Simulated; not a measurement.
# CoH: a single-point run

The task is a single-point run on CoH. The structure is shown as the input types it.

Method: DFT, PBE, all-electron LAPW, scalar-relativistic.

## Step 1: The structure to begin with

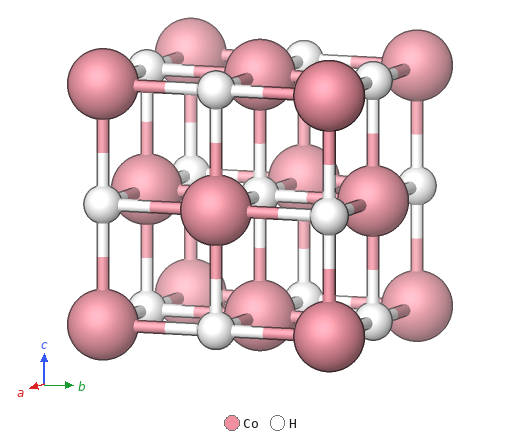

Start, viewed slightly off an axis; cobalt pink, hydrogen white. Atoms on the faces are drawn again on the opposite ones. The cell drawn here is the conventional one.

As a file:

```xyz
2
Lattice="0.0000 1.8430 1.8430 1.8430 0.0000 1.8430 1.8430 1.8430 0.0000" Properties=species:S:1:pos:R:3 pbc="T T T"
Co    0.0000    0.0000    0.0000
H     1.8430    1.8430    1.8430
```

## Step 2: The run

Input file input.yaml:

```yaml
crystal:
  lattice:
    - [0.0, 1.84296171, 1.84296171]
    - [1.84296171, 0.0, 1.84296171]
    - [1.84296171, 1.84296171, 0.0]
  atoms:
    - { symbol: Co, position: [0.0, 0.0, 0.0] }
    - { symbol: H, position: [0.5, 0.5, 0.5] }
kpoints:
  mp_grid: { grid: [15, 15, 15] }
scf:
  occupations: { method: fermi_dirac, width: 0.05 }
  lower_state_search: "off"
  max_iter: 100
hamiltonian:
  xc: pbe
  pseudopotentials: { kind: all_electron, lapw: { basis_error: 0.001 } }
output:
  forces: true
  stress: true
  eigenvalues: false
  populations: true
basis:
  ENCUT: 0.3
```

Run with:

```sh
> dft run input.yaml --threads 1 --pin off --max-ram 3072MiB --backend cpu --events-out ev --progress --plain --runs-dir out
```

The program printed:

```text
Error: YAML parse error: error: line 24 column 3: unknown field `ENCUT`, expected one of ecutwfc, ecutrho_ratio, smooth_cutoff_half_width, xc_grid, low_memory, fft_grid_basis, precision, gaussian, splines
  --> <input>:24:3
   |
22 |   populations: true
23 | basis:
24 |   ENCUT: 0.3
   |   ^ unknown field `ENCUT`, expected one of ecutwfc, ecutrho_ratio, smooth_cutoff_half_width, xc_grid, low_memory, fft_grid_basis, precision, gaussian, splines
```

Run time: 0.03 s. Hardware: 1 thread of Arm Neoverse V2, shared host; peak memory 0.021 GiB.

## Step 3: Diagnosis

The program refused the input before any cycle. It says: «line 24 column 3: unknown field `ENCUT`, expected one of ecutwfc, ecutrho_ratio, smooth_cutoff_half_width, xc_grid, low_memory, ...»

Look at the input: basis.ENCUT is 0.3. The key belongs to a different code's input format, or to another block.

What to do: delete basis.ENCUT.

## Step 4: The mended run

Other changes include scf.max_iter, output requests.

Changes to input.yaml since step 2:

```diff
@@ -13,3 +13,2 @@
   lower_state_search: "off"
-  max_iter: 100
 hamiltonian:
@@ -22,3 +21,2 @@
   populations: true
-basis:
-  ENCUT: 0.3
+  dos: { projected: true, de: 0.1, e_range: [-8, 5] }
```

Run with:

```sh
> dft run input.yaml --threads 1 --pin off --max-ram 3072MiB --backend cpu --events-out ev --progress --plain --runs-dir out
```

From the output:

```text
[...]
Basis set: ecut = 321.6364766862137 eV, 169 PW (Γ), exchange–correlation at level 2
[...]
k-points: 120 of 3375
[...]
SCF iter   1: F=—  HF=-37933.271923 eV  |F-HF|=—  |Δ(HF+E_count)|=         —  Δρ=2.09e-2  dr2=4.56e-2  ethr=2.53e-4  ⟨swp⟩=3.0  Hψ=11849  notcnv=0
preconditioner: auto → none  [metal: Δε(μ)=0.005 eV  Ē_g=11.391 eV  σ=0.050 eV  W_gap=0.03  n_scr=0 (ndim 8)  ℏωp=33.2 eV  f_vac=0.000  D(μ)=4.08/eV (n_scr^D=112)]
[...]
SCF iter   2: F=—  HF=-37933.256008 eV  |F-HF|=—  |Δ(HF+E_count)|=   1.59e-2  Δρ=6.16e-3  dr2=3.27e-3  ethr=1.82e-5  ⟨swp⟩=2.0  Hψ=7958  notcnv=0
[...]
SCF iter   5: F=—  HF=-37933.250270 eV  |F-HF|=—  |Δ(HF+E_count)|=   2.83e-6  Δρ=5.83e-5  dr2=2.08e-7  ethr=1.01e-8  ⟨swp⟩=3.1  Hψ=4928  notcnv=0
SCF iter   6: F=-37933.250270 eV  HF=-37933.250270 eV  |F-HF|=1.70e-8  |Δ(HF+E_count)|=   2.38e-7  Δρ=1.33e-5  dr2=9.94e-9  ethr=1.15e-9  ⟨swp⟩=2.0  Hψ=4268  notcnv=0
[...]
SCF converged after 6 iterations
Free energy (F): -37933.250270 eV
[...]
E sigma→0 (E₀):  -37933.234359 eV
[...]
Fermi energy:    17.903449 eV
[...]
  P = ⅓ Tr σ = -1.7550 GPa (-17.550 kbar)
[...]
```

It took 8.7 s on 1 thread of Arm Neoverse V2, shared host; peak memory 0.3 GiB.

## Step 5: What came out

| quantity | value |
| --- | --- |
| first try | refused |
| cause | a key that the program doesn't have there |
| second try | converged, 6 SCF cycles |
| total energy | -37933.2503 eV |
| pressure | -1.75 GPa |
| gap on the mesh | none (metal on this mesh) |
| largest force | 0.000 eV/Å |

With the input mended the run converges in 6 SCF cycles. The reference has no spin polarisation; with Co present, a magnetic state may lie lower.
